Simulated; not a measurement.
# CrIr₃: which moments are parallel?

CrIr₃, cubic, space group Pm3̄m (No. 221). Collinear spins, PBE. Red arrows stand for moments up, blue ones for moments down; the arrows' direction in space is only a way to draw them. Other atoms are drawn small. Thin lines mark a cell that repeats in the calculation.

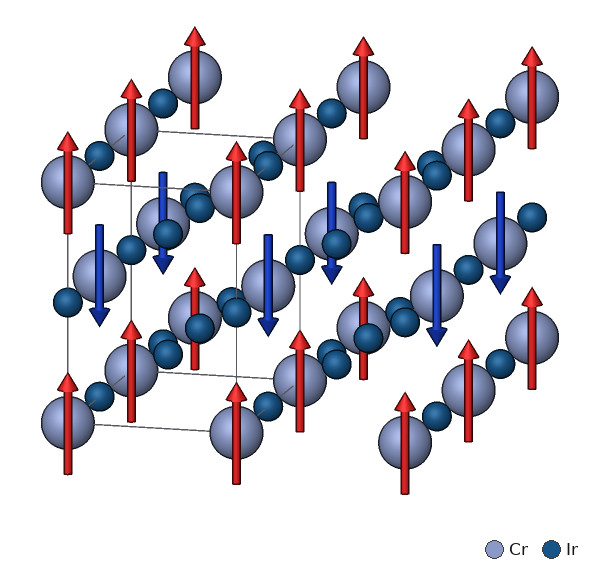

The Cr atoms carry 1.17 μB each, as the program attributes them to the atoms. Counted once each, as many moments point up as down, so the order is antiferromagnetic; the picture shows some atoms more than once. Seen from any one Cr atom, of the 6 Cr at 3.81 Å, 2 are parallel and 4 antiparallel; of the 12 Cr at 5.39 Å, 4 are parallel and 8 antiparallel; all eight Cr at 6.61 Å are parallel. Whether this order is the lowest in energy takes runs of other orders to tell.

The run (SCF, PBE, spin-polarised, CrIr3, 8 atoms, k-mesh 10×5×10, cutoff 420 eV) took 32 s on 2 threads of Arm Neoverse V2, shared host.
